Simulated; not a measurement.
# The vacancy V_Ca in CaV2O6 (C2/m) at charge +1

How does the lattice of CaV2O6 (C2/m) respond to V_Ca at charge +1, and which states lie at the filling edge? The model is a cell of 36 host atoms with 1 Ca taken out.

Program: an electronic-structure code. Level of theory: plane-wave PAW DFT, PBEsol; relaxation and single points of a defect supercell at fixed charge in a uniform background. Results are calculated unless marked as measured.

## Step 1: The starting structure

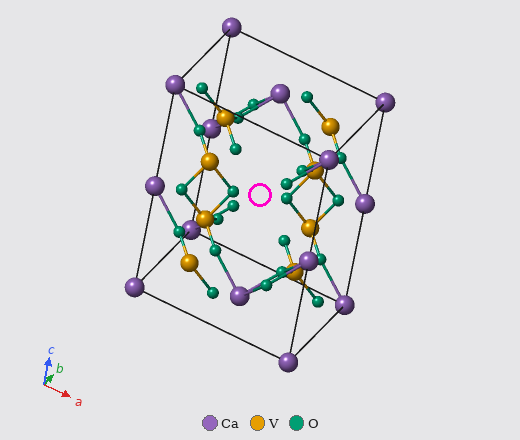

Start, viewed slightly off an axis; calcium purple, vanadium orange, oxygen teal. A ring marks the centre wherever it is empty. Bonds to atoms that aren't drawn are left out. Some periodic images of atoms are drawn too.

The cell holds 35 atoms: 3 Ca, 8 V and 24 O. Cell: a = 8.027 Å, b = 11.336 Å, c = 11.018 Å, α = 42.1°, β = 91.6°, γ = 66.9°. It derives from CaV2O6 (space group C2/m). Nearest the centre at fractional (0.500, 0.500, 0.500): O34 at 2.31 Å, O25 at 2.31 Å, O28 at 2.34 Å, O31 at 2.34 Å, O23 at 2.34 Å, O20 at 2.34 Å, O13 at 3.37 Å, O18 at 3.37 Å. The cell carries charge +1.

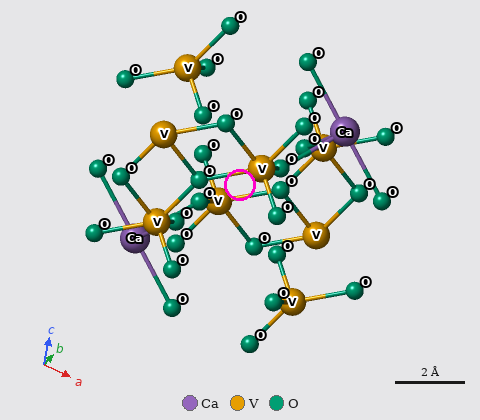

The atoms within 5 Å of the centre. A ring marks the centre wherever it is empty.

The host's dielectric constants go in as inputs: principal values (3.38, 3.74, 4.53) for the electrons alone, principal values (7.44, 9.29, 17.15) with the ions, computed on the host (DFPT, PBEsol).

The cell's shortest repeat is 7.2 Å.

The total moment is held at 3 μB.

## Step 2: Relaxation, PBEsol

Each atom starts 0.05 Å or so off its site in a random direction: a symmetric start keeps its symmetry, and would miss off-centre moves and Jahn–Teller distortions. Forces are taken at one point at (¼, ¼, ¼). The cell holds 1 electron fewer than the neutral one, with a uniform background that keeps it neutral on the whole. The moment is locked at 3 μB to get this spin state; other moments, where tried, are runs of their own.

Input file qp1_M3.relax/input.yaml:

```yaml
crystal:
  lattice:
    - [-1.64344355, 3.6165548, 6.97519453]
    - [8.76195196, 0.0, 7.19285333]
    - [10.40539551, 3.6165548, 0.2176588]
  atoms:
    - { symbol: Ca, position: [0.0, 0.0, 0.0] }
    - { symbol: Ca, position: [0.0, 0.0, 0.5] }
    - { symbol: Ca, position: [0.5, 0.5, 0.0] }
    - { symbol: Ca, position: [0.5, 0.5, 0.5] }
    - { symbol: V, position: [0.21464272, 0.46012428, 0.28535728] }
    - { symbol: V, position: [0.21464272, 0.46012428, 0.78535728] }
    - { symbol: V, position: [0.71464272, 0.96012428, 0.28535728] }
    - { symbol: V, position: [0.71464272, 0.96012428, 0.78535728] }
    - { symbol: V, position: [0.28535728, 0.03987572, 0.21464272] }
    - { symbol: V, position: [0.28535728, 0.03987572, 0.71464272] }
    - { symbol: V, position: [0.78535728, 0.53987572, 0.21464272] }
    - { symbol: V, position: [0.78535728, 0.53987572, 0.71464272] }
    - { symbol: O, position: [0.42206347, 0.18158981, 0.07793653] }
    - { symbol: O, position: [0.42206347, 0.18158981, 0.57793653] }
    - { symbol: O, position: [0.92206347, 0.68158981, 0.07793653] }
    - { symbol: O, position: [0.92206347, 0.68158981, 0.57793653] }
    - { symbol: O, position: [0.07793653, 0.31841019, 0.42206347] }
    - { symbol: O, position: [0.07793653, 0.31841019, 0.92206347] }
    - { symbol: O, position: [0.57793653, 0.81841019, 0.42206347] }
    - { symbol: O, position: [0.57793653, 0.81841019, 0.92206347] }
    - { symbol: O, position: [0.24649445, 0.61793279, 0.25350555] }
    - { symbol: O, position: [0.24649445, 0.61793279, 0.75350555] }
    - { symbol: O, position: [0.74649445, 0.11793279, 0.25350555] }
    - { symbol: O, position: [0.74649445, 0.11793279, 0.75350555] }
    - { symbol: O, position: [0.32032473, 0.42870279, 0.17967527] }
    - { symbol: O, position: [0.32032473, 0.42870279, 0.67967527] }
    - { symbol: O, position: [0.82032473, 0.92870279, 0.17967527] }
    - { symbol: O, position: [0.82032473, 0.92870279, 0.67967527] }
    - { symbol: O, position: [0.25350555, 0.88206721, 0.24649445] }
    - { symbol: O, position: [0.25350555, 0.88206721, 0.74649445] }
    - { symbol: O, position: [0.75350555, 0.38206721, 0.24649445] }
    - { symbol: O, position: [0.75350555, 0.38206721, 0.74649445] }
    - { symbol: O, position: [0.17967527, 0.07129721, 0.32032473] }
    - { symbol: O, position: [0.17967527, 0.07129721, 0.82032473] }
    - { symbol: O, position: [0.67967527, 0.57129721, 0.32032473] }
    - { symbol: O, position: [0.67967527, 0.57129721, 0.82032473] }
  supercell: [1, 1, 1]
  defects: [{ vacancy: 3 }]
total_charge: 1
basis:
  ecutwfc: 420
  xc_grid: 2
hamiltonian:
  xc: pbesol
kpoints:
  mp_grid: { grid: [1, 1, 1], shift: [0.25, 0.25, 0.25] }
magnetization:
  spin_polarized: true
  initial_magnetization: 3
  spin_locking: { lock_magnetization: hard }
scf:
  occupations: { method: fixed }
  max_iter: 60
output:
  forces: true
  charged_corrections:
    epsilon: [[3.38, 0.0, 0.03], [0.0, 4.53, 0.0], [0.03, 0.0, 3.74]]
    static_epsilon: [[7.76, 0.0, 0.7], [0.0, 17.15, 0.0], [0.7, 0.0, 8.97]]
relax:
  f_tol: 0.02
  max_steps: 80
  random_displacement: { amplitude: 0.05, seed: 5085 }
checkpoint:
  write: "../qp1_M3.relax.run"
  compress: false
  write_wavefunctions: true
  write_every: 100000
```

Command:

```
$ dft run input.yaml --threads 2 --pin off --max-ram 3768MiB --backend cpu --events-out ev --progress --plain --runs-dir out
```

Numbers of over 12 decimals in the logs are rounded to 6 here.

Log:

```text
[... repeated set-up lines and file paths are left out, and long positions are rounded to six places ...]
Engine: dft, aarch64-unknown-linux-gnu
Pseudopotentials: kind: paw
Pseudopotential: Ca, paw, valence charge 10, recommended cutoff 420 eV (normal), Ca.paw
Pseudopotential: V, paw, valence charge 13, recommended cutoff 420 eV (normal), V.paw
Pseudopotential: O, paw, valence charge 6, recommended cutoff 420 eV (normal), O.paw
Functional definition: PBEsol
  exchange = pbesol_x
  correlation = pbesol_c
Crystal: 35 atoms, lattice volume = 527.564 Å³
Basis set: ecut = 420 eV, 10307 PW (Γ), exchange–correlation on 108×160×150 points (8 copies of the dense FFT grid, shifted against one another)
Bands: 175, of which v1, the nominal top of the filled ones, is band 139 counted from 1 (138 counted from 0)
Symmetry: 1 space group operations
k-points: 1
Non-local potential: Ca, projectors of the file, l = 0: 3, l = 1: 2, l = 2: 2
Non-local potential: V, projectors of the file, l = 0: 3, l = 1: 2, l = 2: 3, l = 3: 1
Non-local potential: O, projectors of the file, l = 0: 2, l = 1: 2, l = 2: 1
PAW form: soft (Blöchl's): semilocal exchange-correlation on the pseudo side does not see the compensation charge
PAW frozen core: Ca, regenerated for the run's functional, and the local potential with it (the file was generated under x = pbe(κ = 0.804, μ = 0.219515), c = pbe(β = 0.066725))
PAW frozen core: V, regenerated for the run's functional, and the local potential with it (the file was generated under x = pbe(κ = 0.804, μ = 0.219515), c = pbe(β = 0.066725))
PAW frozen core: O, regenerated for the run's functional, and the local potential with it (the file was generated under x = pbe(κ = 0.804, μ = 0.219515), c = pbe(β = 0.066725))
PAW one-centre angular grid: Ca, 110 points (default); XC on 64 Gauss nodes
PAW one-centre angular grid: V, 590 points (default); XC on 64 Gauss nodes
PAW one-centre angular grid: O, 110 points (default); XC on 64 Gauss nodes
Initial density: superposition of atomic densities (chi_scale 0.1, normalization cell, long waves kept (reshape's long-wave potential 0.56 eV rms))
Starting moments: Σ|m| = 3 μB on 35 of 35 sites
Initial wavefunctions: pseudopotential atomic-orbital guess
Functional: x = pbesol(κ = 0.804, μ = 0.123457), c = pbesol(β = 0.046)
SCF iter   1: F=—  HF=-41968.374828 eV  |F-HF|=—  |Δ(HF+E_count)|=         —  Δρ=7.29e-2 (↑6.14e-2 ↓7.29e-2)  dr2=1.72e2  dr2_m=8.45e-1  M=3.000 μB ∫|m|=3.135 μB  β_m=0.30  ethr=3.10e-3  ⟨swp⟩=6.0  Hψ=1020  notcnv=0  defer=62
preconditioner: auto → Resta (q_TF=auto, 2.451 Å⁻¹)  ε∞=5.5  [insulator: Δε(μ)=0.082 eV  Ē_g=10.977 eV  n_scr=124 (ndim 8)  ℏωp=23.3 eV  f_vac=0.090  ε∞_Penn≈5.5]
spin=Collinear: Resta preconditioning applied to the charge; magnetization (m = ρ↑ − ρ↓) channel mixes plain (no charge-response kernel on spin).
SCF iter   2: F=—  HF=-41959.428747 eV  |F-HF|=—  |Δ(HF+E_count)|=    8.95e0  Δρ=5.39e-2 (↑4.83e-2 ↓5.39e-2)  dr2=5.93e1  dr2_m=8.90e-1  M=3.000 μB ∫|m|=3.174 μB  β_m=0.26  ethr=3.10e-3  ⟨swp⟩=3.0  Hψ=733  notcnv=0  defer=65
SCF iter   3: F=—  HF=-41952.471039 eV  |F-HF|=—  |Δ(HF+E_count)|=    6.96e0  Δρ=2.79e-2 (↑2.16e-2 ↓2.79e-2)  dr2=1.45e1  dr2_m=5.64e-1  M=3.000 μB ∫|m|=3.251 μB  β_m=0.53  ethr=3.10e-3  ⟨swp⟩=2.5  Hψ=552  notcnv=0  defer=59
SCF iter   4: F=—  HF=-41951.995655 eV  |F-HF|=—  |Δ(HF+E_count)|=   4.75e-1  Δρ=4.68e-2 (↑1.81e-2 ↓4.68e-2)  dr2=3.03e1  dr2_m=1.47e0  M=3.000 μB ∫|m|=3.597 μB  β_m=0.45  ethr=3.10e-3  ⟨swp⟩=3.0  Hψ=575  notcnv=0  defer=65
SCF iter   5: F=—  HF=-41949.472745 eV  |F-HF|=—  |Δ(HF+E_count)|=    2.52e0  Δρ=2.75e-2 (↑1.34e-2 ↓2.75e-2)  dr2=9.90e0  dr2_m=4.95e-1  M=3.000 μB ∫|m|=3.851 μB  β_m=0.37  ethr=3.10e-3  ⟨swp⟩=2.0  Hψ=545  notcnv=0  defer=64
SCF iter   6: F=—  HF=-41949.140700 eV  |F-HF|=—  |Δ(HF+E_count)|=   3.32e-1  Δρ=3.17e-2 (↑7.47e-3 ↓3.17e-2)  dr2=1.13e1  dr2_m=9.41e-1  M=3.000 μB ∫|m|=3.841 μB  β_m=0.40  ethr=3.10e-3  ⟨swp⟩=2.0  Hψ=413  notcnv=0  defer=64
SCF iter   7: F=—  HF=-41948.573530 eV  |F-HF|=—  |Δ(HF+E_count)|=   5.67e-1  Δρ=1.15e-2 (↑4.46e-3 ↓1.15e-2)  dr2=1.72e0  dr2_m=1.29e-1  M=3.000 μB ∫|m|=3.971 μB  β_m=0.38  ethr=3.10e-3  ⟨swp⟩=2.5  Hψ=371  notcnv=0  defer=65
SCF iter   8: F=—  HF=-41948.688610 eV  |F-HF|=—  |Δ(HF+E_count)|=   1.15e-1  Δρ=1.53e-2 (↑3.49e-3 ↓1.53e-2)  dr2=2.58e0  dr2_m=2.23e-1  M=3.000 μB ∫|m|=4.042 μB  β_m=0.32  ethr=6.21e-4  ⟨swp⟩=2.0  Hψ=379  notcnv=0  defer=69
SCF iter   9: F=—  HF=-41948.578171 eV  |F-HF|=—  |Δ(HF+E_count)|=   1.10e-1  Δρ=8.62e-3 (↑2.46e-3 ↓8.62e-3)  dr2=9.16e-1  dr2_m=7.15e-2  M=3.000 μB ∫|m|=4.038 μB  β_m=0.40  ethr=6.21e-4  ⟨swp⟩=1.5  Hψ=292  notcnv=0  defer=68
SCF iter  10: F=—  HF=-41948.583828 eV  |F-HF|=—  |Δ(HF+E_count)|=   5.66e-3  Δρ=1.01e-2 (↑2.11e-3 ↓1.01e-2)  dr2=1.08e0  dr2_m=1.11e-1  M=3.000 μB ∫|m|=4.052 μB  β_m=0.32  ethr=3.31e-4  ⟨swp⟩=2.0  Hψ=359  notcnv=0  defer=69
SCF iter  11: F=—  HF=-41948.584357 eV  |F-HF|=—  |Δ(HF+E_count)|=   5.29e-4  Δρ=5.75e-3 (↑1.99e-3 ↓5.75e-3)  dr2=3.62e-1  dr2_m=2.99e-2  M=3.000 μB ∫|m|=4.063 μB  β_m=0.28  ethr=3.31e-4  ⟨swp⟩=1.5  Hψ=292  notcnv=0  defer=64
SCF iter  12: F=—  HF=-41948.602691 eV  |F-HF|=—  |Δ(HF+E_count)|=   1.83e-2  Δρ=8.98e-3 (↑1.15e-3 ↓8.98e-3)  dr2=8.67e-1  dr2_m=9.74e-2  M=3.000 μB ∫|m|=4.083 μB  β_m=0.23  ethr=1.31e-4  ⟨swp⟩=2.0  Hψ=336  notcnv=0  defer=66  recentre
SCF iter  13: F=—  HF=-41948.593887 eV  |F-HF|=—  |Δ(HF+E_count)|=   8.80e-3  Δρ=5.74e-3 (↑1.33e-3 ↓5.74e-3)  dr2=3.47e-1  dr2_m=3.49e-2  M=3.000 μB ∫|m|=4.078 μB  β_m=0.19  ethr=1.31e-4  ⟨swp⟩=1.5  Hψ=294  notcnv=0  defer=63
SCF iter  14: F=—  HF=-41948.602872 eV  |F-HF|=—  |Δ(HF+E_count)|=   8.98e-3  Δρ=2.29e-3 (↑7.39e-4 ↓2.29e-3)  dr2=5.80e-2  dr2_m=5.57e-3  M=3.000 μB ∫|m|=4.088 μB  β_m=0.19  ethr=1.25e-4  ⟨swp⟩=1.0  Hψ=292  notcnv=0  defer=59
SCF iter  15: F=—  HF=-41948.609647 eV  |F-HF|=—  |Δ(HF+E_count)|=   6.78e-3  Δρ=1.82e-3 (↑4.75e-4 ↓1.82e-3)  dr2=3.60e-2  dr2_m=4.01e-3  M=3.000 μB ∫|m|=4.094 μB  β_m=0.27  ethr=2.09e-5  ⟨swp⟩=1.5  Hψ=293  notcnv=0  defer=63
SCF iter  16: F=—  HF=-41948.616652 eV  |F-HF|=—  |Δ(HF+E_count)|=   7.00e-3  Δρ=6.22e-3 (↑3.68e-4 ↓6.22e-3)  dr2=4.24e-1  dr2_m=4.60e-2  M=3.000 μB ∫|m|=4.096 μB  β_m=0.22  ethr=1.30e-5  ⟨swp⟩=1.5  Hψ=293  notcnv=0  defer=66  recentre
SCF iter  17: F=—  HF=-41948.614976 eV  |F-HF|=—  |Δ(HF+E_count)|=   1.68e-3  Δρ=1.38e-3 (↑3.23e-4 ↓1.38e-3)  dr2=2.21e-2  dr2_m=2.17e-3  M=3.000 μB ∫|m|=4.091 μB  β_m=0.19  ethr=1.30e-5  ⟨swp⟩=1.0  Hψ=292  notcnv=0  defer=61
[...]
SCF iter  15: F=-41949.726682 eV  HF=-41949.726682 eV  |F-HF|=1.92e-8  |Δ(HF+E_count)|=   9.51e-9  Δρ=1.09e-6 (↑7.76e-7 ↓1.09e-6)  dr2=1.80e-8  dr2_m=1.12e-9  M=3.000 μB ∫|m|=4.055 μB  ethr=3.61e-11  ⟨swp⟩=2.5  Hψ=632  notcnv=0
SCF 9 converged in 15 iterations: F = -41949.726682 eV  dr2 = 1.80e-8
relax step   9: F+E_penalty+E_count = -41949.72668207 eV  Δ(F+E_penalty+E_count) = -6.093e-4 eV  max|allowed force component| = 1.375e-2 eV/Å  Δτ_max = 0.0107 Å  (15 SCF iters, accepted)
NSCF: frozen V_eff on 1 k-points
the band table was solved once a step of the walk had ended and its energy, with any forces and stress, was formed, with the checks that follow a solve (1559 applications of the Hamiltonian). They found nothing against the state; [...]
SCF converged after 15 iterations
Stability checked in part: among states of this total moment the steps that led to this state did not find it unstable. No probe was made; neither looks for a lower state of another moment (fixed_total_moment; see scf.lower_state_search)
Magnetization: 3.0000 μB (140.0000 up, 137.0000 down)
Absolute magnetization: 4.0561 μB (∫|ρ↑−ρ↓|, with the PAW one-centre terms)
Spin contamination: 0.0204 ħ² per cell (⟨S²⟩ above its minimum at these occupations)
Per-site moments (μB) at R_I (Å): [(-1.9525605644091525e-7, 0.950292), (-3.145970633643971e-5, 0.949985), (-0.000177816, 0.948181), [... 32 left out ...]
Free energy (F): -41949.726682 eV
Harris-Foulkes:  -41949.726682 eV  (|F-HF|=1.92e-8)
Internal energy: -41949.726682 eV  (E = F + TS)
E sigma→0 (E₀):  -41949.726682 eV
Fermi energy:    2.736849 (↑ 2.520200, ↓ 2.736849) eV
--- Per-component energies (eV) ---
  E_band       = -3655.941839
  E_kinetic    = 7679.325071
  E_local      = -30035.976579  (includes V_loc(G=0)·N_el)
  E_nonlocal   = 956.666228
  E_hartree    = 12183.422885
  E_xc         = -3168.106160
  E_vxc        = -4040.730116  (∫ρ·V_xc dr)
  E_paw        = -14825.892294  (= ΣΔE_a)
  E_vpaw       = -2582.134670  (= ΣTr[D̂ρ^β])
  E_aug_tail   = 0.059727  (compensation charges beyond the density's cutoff)
  E_ewald      = -14741.626286
  E_core_change = 2.400726  (= ΣΔE_core)
  E_smearing   = -0.000000  (= −TS)
  E_closure    = -0.000000  (closes the sum)
  E_deformation_potential = 12.592523  (in the stress; not in F)
  Σ components = -41949.726682   (vs F -41949.726682, Δ=0.00e0)
--- Forces (eV/Å), atoms counted from 1 ---
  atom   1  Ca    -0.00123163    -0.00285588    -0.00030165
  atom   2  Ca     0.00285828     0.00514976     0.00098989
  atom   3  Ca    -0.00175817    -0.00234653     0.00000700
  atom   4  V     -0.00541698     0.00010409     0.00873598
  atom   5  V      0.00582927     0.00074374     0.00148680
  atom   6  V     -0.00908036     0.00020882     0.00507048
  atom   7  V     -0.00878595    -0.00030505    -0.00266639
  atom   8  V      0.00346477     0.00059082    -0.00347857
  atom   9  V     -0.00107829    -0.00029128    -0.00261338
  atom  10  V      0.00544036    -0.00117847    -0.00599546
  atom  11  V      0.00906736    -0.00217362     0.00619404
  atom  12  O      0.00519773    -0.00087110    -0.00326371
  atom  13  O     -0.00209439    -0.01224124     0.00304537
  atom  14  O      0.00008249     0.00973768     0.00489707
  atom  15  O      0.00465959    -0.00064021    -0.00139390
  atom  16  O     -0.00337585    -0.00617461    -0.00266739
  atom  17  O     -0.00261691     0.00257494    -0.00917959
  atom  18  O     -0.00099312    -0.00143258    -0.00807350
  atom  19  O      0.00214409     0.01060634    -0.00097253
  atom  20  O     -0.00470899     0.00043669    -0.00998783
  atom  21  O     -0.00519888    -0.00001384    -0.00364435
  atom  22  O     -0.00128032    -0.00020481     0.00499802
  atom  23  O      0.00780643     0.00291584     0.00783455
  atom  24  O      0.01375178     0.00079234    -0.00611325
  atom  25  O     -0.00369050     0.00087441     0.00408373
  atom  26  O      0.00937228     0.00096106    -0.00048302
  atom  27  O     -0.00539862    -0.00253939    -0.00477165
  atom  28  O      0.00383055     0.00071403     0.00960255
  atom  29  O      0.00387679    -0.00095809     0.00108358
  atom  30  O      0.00444734    -0.00053981     0.00672013
  atom  31  O     -0.00246498     0.00082964    -0.00446055
  atom  32  O     -0.01235743    -0.00020687     0.00102537
  atom  33  O      0.00077697    -0.00194963    -0.00046197
  atom  34  O     -0.00685248     0.00112927     0.00139750
  atom  35  O     -0.00405662    -0.00142778     0.00329915
  max |Σ_I F_I| component: 1.66e-4 eV/Å
--- Charged-cell corrections in eV (Makov–Payne, q = +1.000 e, ε = [[7.760, 0.000, 0.700], [0.000, 17.150, 0.000], [0.700, 0.000, 8.970]]) ---
  F (periodic)     = -41949.726682  (uncorrected; the corrections below are reported, never added to it)
  E_corr1          = +0.204120  (monopole, q²α_M/2ε̄L, of the cell on which ε is isotropic)
  F Makov-Payne    = -41949.522562  (F + E_corr1; no measured alignment; for a localised charge, not one spread in a band: unchecked)
  no potential alignment in this run, which stands beside a crystal: run the host's input off dft write-host-input, and read the two finished runs by dft place-levels (neither reads a slab, a wire or a sheet, whose cell leaves a vacuum)
--- Band table (eV) ---
  k-point 0 ↑: bands = ["-60.6465", "-60.6443", "-60.5283", "-60.5268", [... 167 left out ...] "8.6308", "8.6447", "8.7134", "8.7724"]
  k-point 0 ↓: bands = ["-60.6756", "-60.6719", "-60.6052", "-60.6039", [... 167 left out ...] "8.6622", "8.6787", "8.7352", "8.7980"]
--- Relaxed structure (9 steps of the walk, 8 accepted, 0 SCFs on fresh bases) ---
  F+E_penalty+E_count = -41949.72668207 eV   max|allowed force component| = 1.375e-2 eV/Å
  atoms:
    - { symbol: Ca, position: [0.000970, -0.001145, 0.001583] }
    - { symbol: Ca, position: [0.000433, -0.000798, 0.499126] }
    - { symbol: Ca, position: [0.499973, 0.499663, -1.9608547701333023e-5] }
    - { symbol: V, position: [0.218112, 0.444349, 0.287241] }
    - { symbol: V, position: [0.221061, 0.465234, 0.777886] }
    - { symbol: V, position: [0.718123, 0.962619, 0.280402] }
    - { symbol: V, position: [0.714097, 0.949685, 0.782922] }
    - { symbol: V, position: [0.285758, 0.050776, 0.217677] }
    - { symbol: V, position: [0.281870, 0.036133, 0.719577] }
    - { symbol: V, position: [0.779250, 0.533762, 0.221782] }
    - { symbol: V, position: [0.781730, 0.555721, 0.712725] }
    - { symbol: O, position: [0.425781, 0.186276, 0.071081] }
    - { symbol: O, position: [0.423036, 0.173558, 0.578039] }
    - { symbol: O, position: [0.925579, 0.662290, 0.075000] }
    - { symbol: O, position: [0.926706, 0.686553, 0.572969] }
    - { symbol: O, position: [0.073153, 0.313641, 0.427480] }
    - { symbol: O, position: [0.074199, 0.337639, 0.925048] }
    - { symbol: O, position: [0.577124, 0.825808, 0.422185] }
    - { symbol: O, position: [0.574417, 0.812469, 0.928309] }
    - { symbol: O, position: [0.223132, 0.626334, 0.225181] }
    - { symbol: O, position: [0.261468, 0.624112, 0.739833] }
    - { symbol: O, position: [0.755565, 0.120616, 0.243238] }
    - { symbol: O, position: [0.776590, 0.075548, 0.775707] }
    - { symbol: O, position: [0.328170, 0.406838, 0.185179] }
    - { symbol: O, position: [0.319320, 0.429858, 0.674754] }
    - { symbol: O, position: [0.820294, 0.923238, 0.178939] }
    - { symbol: O, position: [0.816748, 0.919935, 0.673269] }
    - { symbol: O, position: [0.220619, 0.925216, 0.226481] }
    - { symbol: O, position: [0.243873, 0.879443, 0.754906] }
    - { symbol: O, position: [0.740577, 0.373899, 0.260243] }
    - { symbol: O, position: [0.778519, 0.372337, 0.775960] }
    - { symbol: O, position: [0.184799, 0.083366, 0.326099] }
    - { symbol: O, position: [0.180524, 0.072961, 0.823026] }
    - { symbol: O, position: [0.678852, 0.569712, 0.323887] }
    - { symbol: O, position: [0.671670, 0.593132, 0.814749] }
```

The job ended after 4.1 min (2 threads of Arm Neoverse V2, shared host; peak memory 1.4 GiB).

[end of part 1 of 3]

[Logs are printed without paths, hosts, clocks, repeated set-up lines and the standing remarks that a program may print on its own settings, such as how far it seeks lower states.]

[Hosts, paths, dates, database ids (printed as entryN), source tags and the programs' standing remarks are cut or masked in the printed files.]

[A defect's name tells the site on which it was built; relaxed atoms can leave that site.]

[For some hosts the program warned that the k-mesh of the response run may be too coarse for force constants and the static dielectric constant; such warnings are not shown here.]
